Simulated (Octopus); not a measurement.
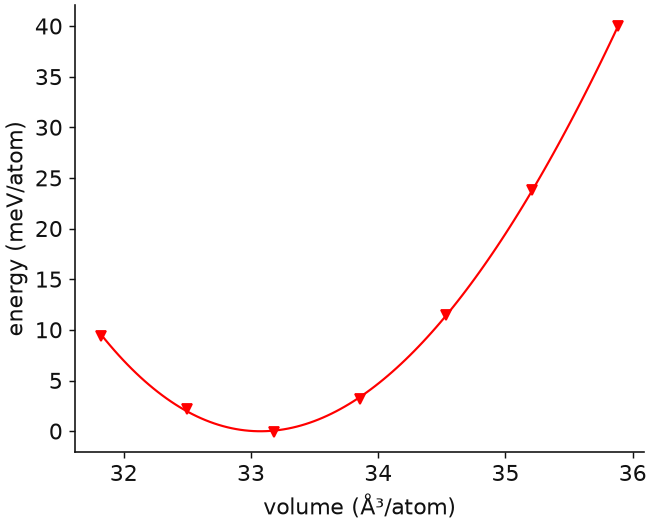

The picture above shows the energy against volume for BiTe, space group Fm-3m (No. 225).

The given structure:
```xyz
2
Lattice="0.0000 3.2350 3.2350 3.2350 0.0000 3.2350 3.2350 3.2350 0.0000" Properties=species:S:1:pos:R:3 pbc="T T T"
Bi    0.0000    0.0000    0.0000
Te    3.2350    3.2350    3.2350
```

Method: DFT on a real-space grid with pseudopotentials, no spin polarisation; energies at scaled volumes of the given cell, shape and fractions fixed, counted from the fit's minimum, third-order Birch-Murnaghan fit (Octopus 16.4). Level: PBEsol.

k mesh 7×7×7; occupations Fermi–Dirac; smearing width 0.05 eV; potentials pseudodojo_pbesol; program settings grid points 34,34,34.

**Give the fitted equation-of-state parameters.**

A third-order Birch–Murnaghan fit gives V0 = 33.08 Å³/atom, B0 = 60.8 GPa and B′ = 3.5.

Caveats: spin-orbit coupling left out, heavy elements.

The computed values:

| volume (Å³/atom) | energy (meV/atom) |
| --- | --- |
| 31.82 | 9.44 |
| 32.50 | 2.16 |
| 33.18 | −0.03 |
| 33.85 | 3.18 |
| 34.53 | 11.51 |
| 35.21 | 23.87 |
| 35.89 | 39.99 |

Run times: 8 timed runs behind this (PBEsol equation of state; inputs of 2 atoms) took 5.3 to 38 min of wall time each (median 5.5 min), on one thread of Arm Neoverse V2. The hosts were shared, so the times are rough.
